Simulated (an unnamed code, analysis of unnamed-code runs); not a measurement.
## A hop of F in CsCaF3 (Pm-3m), charge 0

Aim: the barrier of one jump in CsCaF3 (Pm-3m) at charge 0: V_F hop (3.2 Å). The model is a cell of 60 host atoms with 1 F taken out; F is the atom that moves.

Main program and level: unnamed code; plane-wave PAW DFT, PBEsol; nudged elastic band between two relaxed defect structures.

## (1) Starting point

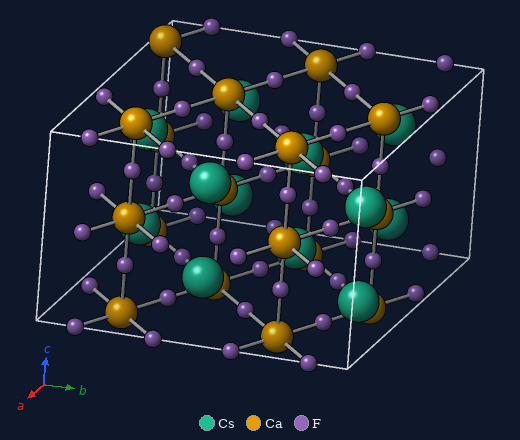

Start, viewed from a free direction; caesium teal, calcium orange, fluorine purple. Some periodic images of atoms are drawn too.

The cell holds 59 atoms: 12 Cs, 12 Ca and 35 F. Its edges and angles: a = 10.048 Å, b = 12.710 Å, c = 8.987 Å, α = 90.0°, β = 90.0°, γ = 108.4°. It derives from CsCaF3 (space group Pm-3m). Nearest the centre at fractional (0.667, 0.542, 0.250): Ca6 at 1.59 Å, F38 at 1.59 Å, F30 at 2.75 Å, F15 at 2.75 Å, Cs33 at 2.75 Å, Cs47 at 2.75 Å, F11 at 3.55 Å, Ca35 at 3.55 Å.

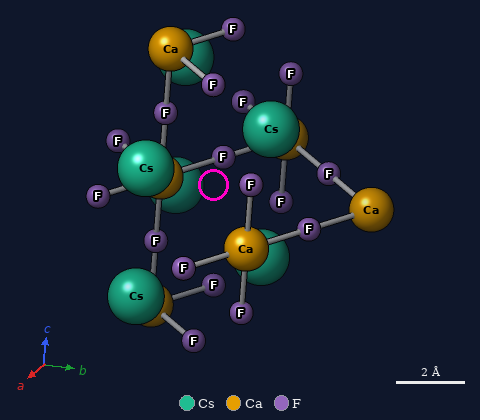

The atoms within 5 Å of the centre. A ring marks the middle of the ideal hop wherever no atom is near it.

The cell's shortest repeat is 9.0 Å.

## (2) Relaxation of the start point, charge 0

A barrier is counted from a minimum, so both ends are relaxed first. Small random displacements break the symmetry of the ideal sites, so that the defect can distort if it gains by it. The cell holds an odd number of electrons, so the run is spin-polarised with the moment held at 1 μB.

Input file q0_M1.start/input.yaml:

```yaml
crystal:
  lattice:
    - [8.98746481, 4.4937324, 0.0]
    - [-8.98746481, 8.98746481, 0.0]
    - [0.0, 0.0, 8.98746481]
  atoms:
    - { symbol: Cs, position: [0.0, 0.0, 0.0] }
    - { symbol: Cs, position: [0.33333333, 0.33333333, 0.0] }
    - { symbol: Cs, position: [0.66666667, 0.16666667, 0.0] }
    - { symbol: Ca, position: [0.0, 0.25, 0.25] }
    - { symbol: Ca, position: [0.33333333, 0.08333333, 0.25] }
    - { symbol: Ca, position: [0.66666667, 0.41666667, 0.25] }
    - { symbol: F, position: [0.16666667, 0.16666667, 0.25] }
    - { symbol: F, position: [0.5, 0.0, 0.25] }
    - { symbol: F, position: [0.83333333, 0.33333333, 0.25] }
    - { symbol: F, position: [0.16666667, 0.41666667, 0.25] }
    - { symbol: F, position: [0.5, 0.25, 0.25] }
    - { symbol: F, position: [0.83333333, 0.08333333, 0.25] }
    - { symbol: F, position: [0.0, 0.25, 0.0] }
    - { symbol: F, position: [0.33333333, 0.08333333, 0.0] }
    - { symbol: F, position: [0.66666667, 0.41666667, 0.0] }
    - { symbol: Cs, position: [0.0, 0.0, 0.5] }
    - { symbol: Cs, position: [0.33333333, 0.33333333, 0.5] }
    - { symbol: Cs, position: [0.66666667, 0.16666667, 0.5] }
    - { symbol: Ca, position: [0.0, 0.25, 0.75] }
    - { symbol: Ca, position: [0.33333333, 0.08333333, 0.75] }
    - { symbol: Ca, position: [0.66666667, 0.41666667, 0.75] }
    - { symbol: F, position: [0.16666667, 0.16666667, 0.75] }
    - { symbol: F, position: [0.5, 0.0, 0.75] }
    - { symbol: F, position: [0.83333333, 0.33333333, 0.75] }
    - { symbol: F, position: [0.16666667, 0.41666667, 0.75] }
    - { symbol: F, position: [0.5, 0.25, 0.75] }
    - { symbol: F, position: [0.83333333, 0.08333333, 0.75] }
    - { symbol: F, position: [0.0, 0.25, 0.5] }
    - { symbol: F, position: [0.33333333, 0.08333333, 0.5] }
    - { symbol: F, position: [0.66666667, 0.41666667, 0.5] }
    - { symbol: Cs, position: [0.0, 0.5, 0.0] }
    - { symbol: Cs, position: [0.33333333, 0.83333333, 0.0] }
    - { symbol: Cs, position: [0.66666667, 0.66666667, 0.0] }
    - { symbol: Ca, position: [0.0, 0.75, 0.25] }
    - { symbol: Ca, position: [0.33333333, 0.58333333, 0.25] }
    - { symbol: Ca, position: [0.66666667, 0.91666667, 0.25] }
    - { symbol: F, position: [0.16666667, 0.66666667, 0.25] }
    - { symbol: F, position: [0.5, 0.5, 0.25] }
    - { symbol: F, position: [0.83333333, 0.83333333, 0.25] }
    - { symbol: F, position: [0.16666667, 0.91666667, 0.25] }
    - { symbol: F, position: [0.5, 0.75, 0.25] }
    - { symbol: F, position: [0.0, 0.75, 0.0] }
    - { symbol: F, position: [0.33333333, 0.58333333, 0.0] }
    - { symbol: F, position: [0.66666667, 0.91666667, 0.0] }
    - { symbol: Cs, position: [0.0, 0.5, 0.5] }
    - { symbol: Cs, position: [0.33333333, 0.83333333, 0.5] }
    - { symbol: Cs, position: [0.66666667, 0.66666667, 0.5] }
    - { symbol: Ca, position: [0.0, 0.75, 0.75] }
    - { symbol: Ca, position: [0.33333333, 0.58333333, 0.75] }
    - { symbol: Ca, position: [0.66666667, 0.91666667, 0.75] }
    - { symbol: F, position: [0.16666667, 0.66666667, 0.75] }
    - { symbol: F, position: [0.5, 0.5, 0.75] }
    - { symbol: F, position: [0.83333333, 0.83333333, 0.75] }
    - { symbol: F, position: [0.16666667, 0.91666667, 0.75] }
    - { symbol: F, position: [0.5, 0.75, 0.75] }
    - { symbol: F, position: [0.83333333, 0.58333333, 0.75] }
    - { symbol: F, position: [0.0, 0.75, 0.5] }
    - { symbol: F, position: [0.33333333, 0.58333333, 0.5] }
    - { symbol: F, position: [0.66666667, 0.91666667, 0.5] }
basis:
  ecutwfc: 420
  xc_grid: 2
hamiltonian:
  xc: pbesol
kpoints:
  mp_grid: { grid: [1, 1, 1], shift: [0.25, 0.25, 0.25] }
magnetization:
  spin_polarized: true
  initial_magnetization: 1
  spin_locking: { lock_magnetization: hard }
scf:
  occupations: { method: fixed }
  max_iter: 100
output:
  forces: true
relax:
  f_tol: 0.02
  max_steps: 70
  random_displacement: { amplitude: 0.03, seed: 1040 }
```

Run with:

```
> dft run input.yaml --threads 32 --pin off --max-ram 84787MiB --backend cuda --events-out ev --progress --plain --runs-dir out --max-vram 78GiB
```

Log:

```text
[...]
Engine: dft, aarch64-unknown-linux-gnu
[...]
Pseudopotential: Cs, paw, valence charge 9, recommended cutoff 420 eV (normal), Cs.paw
Pseudopotential: Ca, paw, valence charge 10, recommended cutoff 420 eV (normal), Ca.paw
Pseudopotential: F, paw, valence charge 7, recommended cutoff 420 eV (normal), F.paw
Functional definition: PBEsol
[...]
Crystal: 59 atoms, lattice volume = 1088.937 Å³
Basis set: ecut = 420 eV, 21293 PW (Γ), exchange–correlation on 144×180×128 points (8 copies of the dense FFT grid, shifted against one another)
Bands: 296, of which v1, the nominal top of the filled ones, is band 237 counted from 1 (236 counted from 0)
[...]
k-points: 1
[...]
SCF iter   2: F=—  HF=-116682.194458 eV  |F-HF|=—  |Δ(HF+E_count)|=    7.79e1  Δρ=1.88e-2 (↑1.88e-2 ↓1.84e-2)  dr2=2.54e1  dr2_m=4.34e-2  M=1.000 μB ∫|m|=1.072 μB  β_m=0.33  ethr=3.10e-3  ⟨swp⟩=6.0  H [...]
[...]
SCF iter  10: F=-116674.273132 eV  HF=-116674.273134 eV  |F-HF|=1.31e-6  |Δ(HF+E_count)|=   7.43e-7  Δρ=1.08e-5 (↑1.08e-5 ↓1.05e-5)  dr2=3.83e-6  dr2_m=3.45e-9  M=1.000 μB ∫|m|=1.014 μB  ethr=2.11e-9  [...]
SCF 1 converged in 10 iterations: F = -116674.273132 eV  dr2 = 3.83e-6
[...]
relax step   1: F+E_penalty+E_count = -116674.27313227 eV  Δ(F+E_penalty+E_count) = +0.000e0 eV  max|allowed force component| = 3.713e-1 eV/Å  Δτ_max = 0.0000 Å  (10 SCF iters, dr2 threshold 1.00e-5 e [...]
[...]
SCF 2 converged in 7 iterations: F = -116674.331635 eV  dr2 = 1.07e-6
[...]
SCF 5 converged in 6 iterations: F = -116674.407761 eV  dr2 = 1.81e-8
relax step   5: F+E_penalty+E_count = -116674.40776057 eV  Δ(F+E_penalty+E_count) = -3.449e-4 eV  max|allowed force component| = 2.335e-3 eV/Å  Δτ_max = 0.0073 Å  (6 SCF iters, accepted)
SCF converged after 6 iterations
[...]
```

It took 5 s on 1 × NVIDIA GB200 with 32 threads of Arm Neoverse V2, shared host; peak memory 1.5 GiB; 16 s of CPU time.

Step by step:

| step | energy less that of the first step (eV) | largest force component (eV/Å) |
| --- | --- | --- |
| 1 | 0.0000 | 0.3713 |
| 2 | -0.0585 | 0.1992 |
| 3 | -0.1339 | 0.0261 |
| 4 | -0.1343 | 0.0375 |
| 5 | -0.1346 | 0.0023 |

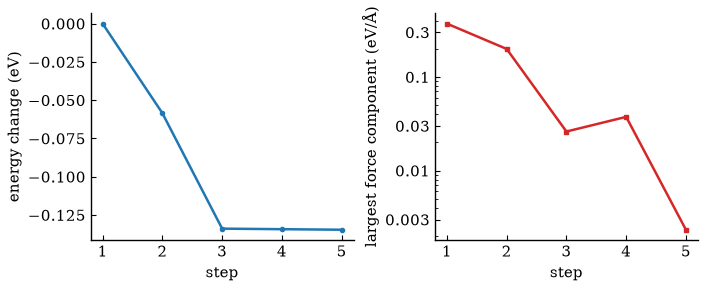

Energy and largest force along the relaxation.

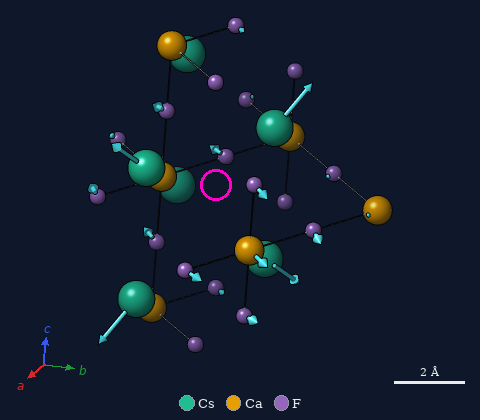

Displacements in the relaxation from the typed sites near the centre, exaggerated, the mean shift taken out; the longest in the cell stands for 0.05 Å. A ring marks the middle of the ideal hop wherever no atom is near it.

The atoms that moved most (Å, from the sites as typed, ahead of the random displacement, the mean shift of all atoms taken out):

| atom | dx | dy | dz | length |
| --- | --- | --- | --- | --- |
| Cs33 | -0.034 | 0.002 | -0.032 | 0.047 |
| Cs45 | 0.034 | -0.002 | 0.032 | 0.047 |
| Cs31 | 0.034 | 0.000 | -0.031 | 0.046 |
| Cs47 | -0.034 | 0.000 | 0.031 | 0.046 |
| F25 | 0.030 | -0.001 | -0.001 | 0.030 |
| F55 | -0.030 | 0.001 | 0.001 | 0.030 |
| Ca6 | -0.001 | -0.024 | 0.000 | 0.024 |
| Ca34 | 0.001 | 0.024 | 0.000 | 0.024 |

Neighbours of F38 at the end:

| atom | distance (Å) |
| --- | --- |
| Ca6 | 2.243 |
| Ca35 | 2.250 |
| Cs17 | 3.167 |
| F11 | 3.168 |
| Cs2 | 3.169 |
| F10 | 3.170 |
| F30 | 3.173 |
| F15 | 3.173 |
| F58 | 3.180 |
| F43 | 3.181 |
| F41 | 3.191 |
| Cs47 | 3.212 |
| Cs33 | 3.216 |

This step gave:

* free energy: -116674.4078 eV
* total moment: 1 μB
* integral of the absolute spin density: 1.014 μB
* spin contamination: 6.48e-4
* r.m.s. move of the farther half of the atoms: 0.008766 Å
* largest move from the ideal geometry of this structure, a common shift of the far atoms taken out: 0.04769 Å

The relaxation gained 0.135 eV and ended with a largest force component of 0.0023 eV/Å.

## (3) Relaxation of the end point, charge 0

The end point is relaxed in the same cell and settings, so that the two energies compare. Atoms more than 3.2 Å from the middle of the hop start where the first relaxation left them, the nearer ones on or close to their ideal places, with small random displacements.

Input file q0_M1.end/input.yaml:

```yaml
crystal:
  lattice:
    - [8.98746481, 4.4937324, 0.0]
    - [-8.98746481, 8.98746481, 0.0]
    - [0.0, 0.0, 8.98746481]
  atoms:
    - { symbol: Cs, position: [7.142e-05, 0.00023672, -0.00014411] }
    - { symbol: Cs, position: [0.33313334, 0.33300244, -0.00017358] }
[... 3 atom lines left out ...]
    - { symbol: Ca, position: [0.66666667, 0.41666667, 0.25] }
[... 2 atom lines left out ...]
    - { symbol: F, position: [0.83156442, 0.33215517, 0.25004019] }
[... 1 atom line left out ...]
    - { symbol: F, position: [0.49950358, 0.24941771, 0.24996579] }
[... 3 atom lines left out ...]
    - { symbol: F, position: [0.66666667, 0.41666667, 0.0] }
[... 14 atom lines left out ...]
    - { symbol: F, position: [0.66666667, 0.41666667, 0.5] }
[... 2 atom lines left out ...]
    - { symbol: Cs, position: [0.66666667, 0.66666667, 0.0] }
    - { symbol: Ca, position: [0.00189836, 0.75175411, 0.24999529] }
    - { symbol: Ca, position: [0.33333943, 0.58331326, 0.25000036] }
[... 2 atom lines left out ...]
    - { symbol: F, position: [0.833333, 0.583333, 0.25] }
    - { symbol: F, position: [0.83511358, 0.83447086, 0.24990038] }
[... 1 atom line left out ...]
    - { symbol: F, position: [0.50036569, 0.74987748, 0.24998249] }
[... 5 atom lines left out ...]
    - { symbol: Cs, position: [0.66666667, 0.66666667, 0.5] }
[... 11 atom lines left out ...]
    - { symbol: F, position: [0.66678496, 0.91687055, 0.50004739] }
basis:
  ecutwfc: 420
  xc_grid: 2
hamiltonian:
  xc: pbesol
kpoints:
  mp_grid: { grid: [1, 1, 1], shift: [0.25, 0.25, 0.25] }
magnetization:
  spin_polarized: true
  initial_magnetization: 1
  spin_locking: { lock_magnetization: hard }
scf:
  occupations: { method: fixed }
  max_iter: 100
output:
  forces: true
relax:
  f_tol: 0.02
  max_steps: 70
  random_displacement: { amplitude: 0.01, seed: 1040 }
```

Log:

```text
[...]
Crystal: 59 atoms, lattice volume = 1088.937 Å³
Basis set: ecut = 420 eV, 21293 PW (Γ), exchange–correlation on 144×180×128 points (8 copies of the dense FFT grid, shifted against one another)
Bands: 296, of which v1, the nominal top of the filled ones, is band 237 counted from 1 (236 counted from 0)
[...]
k-points: 1
[...]
SCF iter   2: F=—  HF=-116682.157754 eV  |F-HF|=—  |Δ(HF+E_count)|=    7.79e1  Δρ=1.86e-2 (↑1.86e-2 ↓1.82e-2)  dr2=2.50e1  dr2_m=4.25e-2  M=1.000 μB ∫|m|=1.065 μB  β_m=0.33  ethr=3.10e-3  ⟨swp⟩=6.0  H [...]
[...]
SCF iter  10: F=-116674.373986 eV  HF=-116674.373987 eV  |F-HF|=1.32e-6  |Δ(HF+E_count)|=   8.31e-7  Δρ=1.09e-5 (↑1.09e-5 ↓1.07e-5)  dr2=3.79e-6  dr2_m=1.77e-9  M=1.000 μB ∫|m|=1.014 μB  ethr=2.11e-9  [...]
SCF 1 converged in 10 iterations: F = -116674.373986 eV  dr2 = 3.79e-6
[...]
relax step   1: F+E_penalty+E_count = -116674.37398573 eV  Δ(F+E_penalty+E_count) = +0.000e0 eV  max|allowed force component| = 2.075e-1 eV/Å  Δτ_max = 0.0000 Å  (10 SCF iters, dr2 threshold 1.00e-5 e [...]
[...]
SCF 2 converged in 7 iterations: F = -116674.373513 eV  dr2 = 9.06e-7
[...]
SCF 4 converged in 6 iterations: F = -116674.413455 eV  dr2 = 4.10e-8
relax step   4: F+E_penalty+E_count = -116674.41345500 eV  Δ(F+E_penalty+E_count) = -5.043e-4 eV  max|allowed force component| = 4.493e-3 eV/Å  Δτ_max = 0.0094 Å  (6 SCF iters, accepted)
SCF converged after 6 iterations
[...]
```

Wall time 3.8 s (1 × NVIDIA GB200 with 32 threads); peak memory 1.5 GiB; 13 s of CPU time.

Step by step:

| step | energy less that of the first step (eV) | largest force component (eV/Å) |
| --- | --- | --- |
| 1 | 0.0000 | 0.2075 |
| 2 | 0.0005 | 0.1839 |
| 3 | -0.0390 | 0.0202 |
| 4 | -0.0395 | 0.0045 |

Relaxation step 2 was tried and not accepted.

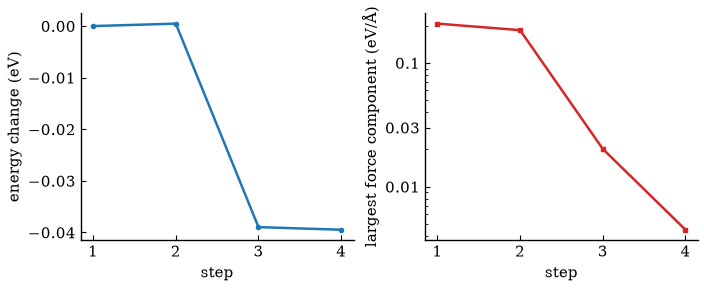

Energy and largest force along the relaxation.

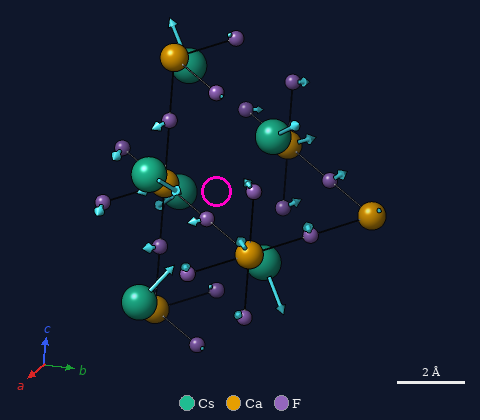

Displacements in the relaxation from the typed sites near the centre, exaggerated; the longest in the cell stands for 0.05 Å. A ring marks the middle of the ideal hop wherever no atom is near it.

The atoms that moved most (Å, from the sites as typed, ahead of the random displacement):

| atom | dx | dy | dz | length |
| --- | --- | --- | --- | --- |
| Cs47 | 0.000 | 0.036 | 0.034 | 0.049 |
| Cs33 | 0.000 | 0.035 | -0.033 | 0.048 |
| Cs2 | 0.002 | -0.029 | -0.032 | 0.044 |
| Cs17 | 0.002 | -0.030 | 0.031 | 0.043 |
| Cs45 | -0.033 | 0.003 | -0.028 | 0.043 |
| Cs31 | -0.032 | 0.001 | 0.027 | 0.042 |
| F53 | 0.004 | 0.032 | 0.000 | 0.032 |
| F55 | 0.031 | 0.003 | -0.001 | 0.032 |

Neighbours of F38 at the end:

| atom | distance (Å) |
| --- | --- |
| Ca6 | 2.242 |
| Ca34 | 2.249 |
| F37 | 3.165 |
| Cs31 | 3.169 |
| Cs45 | 3.171 |
| F15 | 3.172 |
| F30 | 3.173 |
| F9 | 3.173 |
| F42 | 3.183 |
| F57 | 3.183 |
| F39 | 3.193 |
| Cs33 | 3.212 |
| Cs47 | 3.214 |

Numbers from this step:

* free energy: -116674.4135 eV
* total moment: 1 μB
* integral of the absolute spin density: 1.014 μB
* spin contamination: 6.46e-4
* r.m.s. move of the farther half of the atoms: 0.009351 Å
* largest move from the ideal geometry of this structure, a common shift of the far atoms taken out: 0.04871 Å

The relaxation gained 0.039 eV and ended with a largest force component of 0.0045 eV/Å. The end lies 0.006 eV below the start.

[end of part 1 of 3]

[Logs are printed without paths, hosts, clocks, repeated set-up lines and the standing remarks that a program may print on its own settings, such as how far it seeks lower states.]

[Hosts, paths, dates, database ids (printed as entryN), source tags and the programs' standing remarks are cut or masked in the printed files.]
